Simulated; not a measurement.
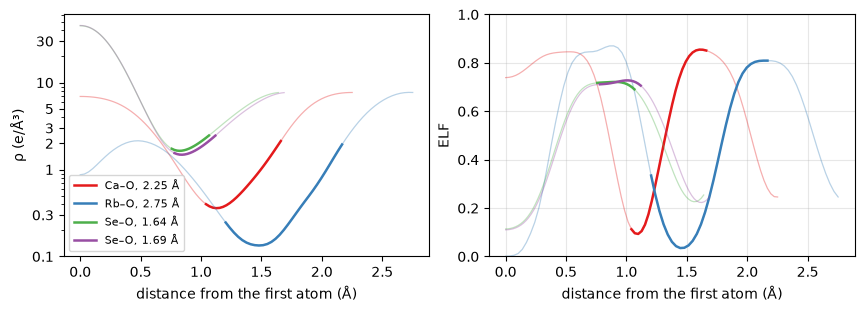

Rb4CaSe4O14. Valence pseudo-density and electron localisation function along straight lines between neighbouring atoms. Thin, pale parts lie inside the atomic spheres.

Space group P1; a structure from a database of computed crystals, not necessarily the ambient phase; not relaxed (largest force 0.3 eV/Å).

Theory: DFT, PBE, plane-wave PAW, default files, scalar-relativistic.

The density is the valence pseudo-density of a PAW calculation; it isn't the true density close to the nuclei.

Input

```
crystal:
  lattice:
    - [7.9102060978, 0.0, 0.0]
    - [1.0462249069, 7.9822397156, 0.0]
    - [1.0680473246, 3.4211565958, 7.3924609652]
  atoms:
    - { symbol: Rb, position: [0.298351, 0.395002, 0.731152] }
    - { symbol: Rb, position: [0.146753, 0.205848, 0.328908] }
    - { symbol: Rb, position: [0.616016, 0.525462, 0.22132] }
    - { symbol: Rb, position: [0.005525, 0.810468, 0.827249] }
    - { symbol: Ca, position: [0.675609, 0.771076, 0.537193] }
    - { symbol: Se, position: [0.441301, 0.892225, 0.786342] }
    - { symbol: Se, position: [0.082041, 0.702811, 0.289477] }
    - { symbol: Se, position: [0.622394, 0.105619, 0.150984] }
    - { symbol: Se, position: [0.837153, 0.317337, 0.771274] }
    - { symbol: O, position: [0.663663, 0.836714, 0.778805] }
    - { symbol: O, position: [0.965395, 0.596915, 0.209757] }
    - { symbol: O, position: [0.471092, 0.276354, 0.083812] }
    - { symbol: O, position: [0.912726, 0.414246, 0.883632] }
    - { symbol: O, position: [0.388214, 0.756791, 0.684538] }
    - { symbol: O, position: [0.26314, 0.568201, 0.352596] }
    - { symbol: O, position: [0.749083, 0.121108, 0.287772] }
    - { symbol: O, position: [0.676661, 0.443095, 0.649555] }
    - { symbol: O, position: [0.411618, 0.108488, 0.620838] }
    - { symbol: O, position: [0.970053, 0.716507, 0.476012] }
    - { symbol: O, position: [0.558364, 0.894025, 0.241987] }
    - { symbol: O, position: [0.978372, 0.219926, 0.667594] }
    - { symbol: O, position: [0.117011, 0.913418, 0.133128] }
    - { symbol: O, position: [0.741133, 0.108361, 0.944411] }
kpoints:
  mp_grid: { grid: [5, 5, 5] }
scf:
  occupations: { method: fermi_dirac, width: 0.05 }
hamiltonian:
  xc: pbe
  pseudopotentials: { kind: paw }
output:
  forces: true
  stress: true
  populations: true
  efg:
    quadrupole_moments_barn: { Rb: 0.1335, Ca: -0.0408, O: -0.02558 }
    contact_densities: true
  write_density: true
  write_potential: true
  elf: true
  volumetric_format: npy
```

Launched as:

```sh
dft run input.yaml --threads 2 --pin off --max-ram 5120MiB --backend cpu --events-out ev --progress --plain --runs-dir out
```

Below, planes, directions and counts refer to the conventional cell (a = 7.91 Å, b = 8.05 Å, c = 8.22 Å, α = 64.55°, β = 82.53°, γ = 82.53°).

> Compare the contacts.

Ca–O (2.25 Å): ρ is about 0.36 e/Å³ halfway; the ELF peaks at about 0.85 in the valence shell of O, 0.6 Å from its nucleus, and drops to about 0.10 between the two atoms (a largely ionic contact).
Rb–O (2.75 Å): ρ at the midpoint is about 0.14 e/Å³; the ELF is about 0.05 at the midpoint: an ionic contact with no shared pair.
Se–O (1.64 Å): the density is about 1.6 e/Å³ at the midpoint; the ELF peaks at about 0.70 between the atoms.
Se–O (1.69 Å): ρ is about 1.5 e/Å³ halfway; the ELF peaks at about 0.75 between the atoms.

Cost: the run behind this (23 atoms in its input) needed 8.5 min of wall time on 2 threads of Intel Xeon at 2.5 GHz (Skylake/Cascade Lake), with a peak memory of 2.5 GiB. The host was shared, and the program was a development build.
